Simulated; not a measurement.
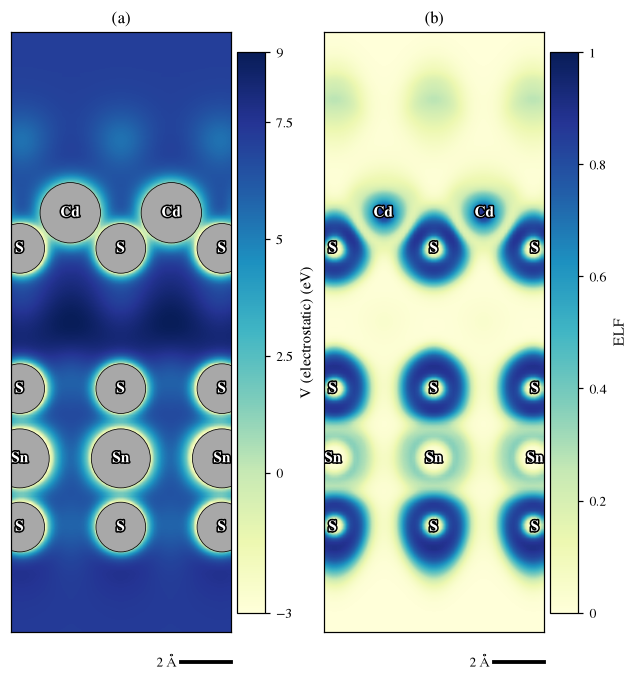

CdSnS2 (interface cell). (a) electrostatic potential energy of an electron; (b) ELF on the (010) plane of the calculation cell, a cut from vacuum to vacuum. Grey discs cover the atomic cores in the potential map.

Computed with DFT PBEsol, scalar-relativistic, plane waves, PAW.

Core electrons are frozen (PAW), and the valence fields are smoothed inside the atomic spheres.

Q: Read the bonding off the picture.

A:
- The plane passes through S, Sn and Cd nuclei.
- Cd–S (2.48 Å): the ELF peaks at about 0.90 in the valence shell of S, 0.8 Å from its nucleus, and is about 0.35 at the midpoint.
- Sn–S (2.76 Å): the ELF peaks at about 0.85 in the valence shell of S, 0.8 Å from its nucleus, and drops to about 0.30 between the two atoms.
- Sn–S (2.80 Å): the ELF peaks at about 0.90 in the valence shell of S, 0.8 Å from its nucleus, and drops to about 0.30 between the two atoms.
- The features right at Cd lie inside the PAW spheres, where the map follows smoothed inner orbitals and isn't to be read closely.

Run time: the PBEsol relaxation behind this (12 atoms in its input) took 2.9 min on 4 threads of Arm Neoverse V1, with a peak memory of 1.5 GiB. Launch command: `dft run input.yaml --threads 4 --pin off --max-ram 10240MiB --backend cpu --events-out ev --progress --plain --runs-dir out`. The host was shared with other jobs. The program was a development build.
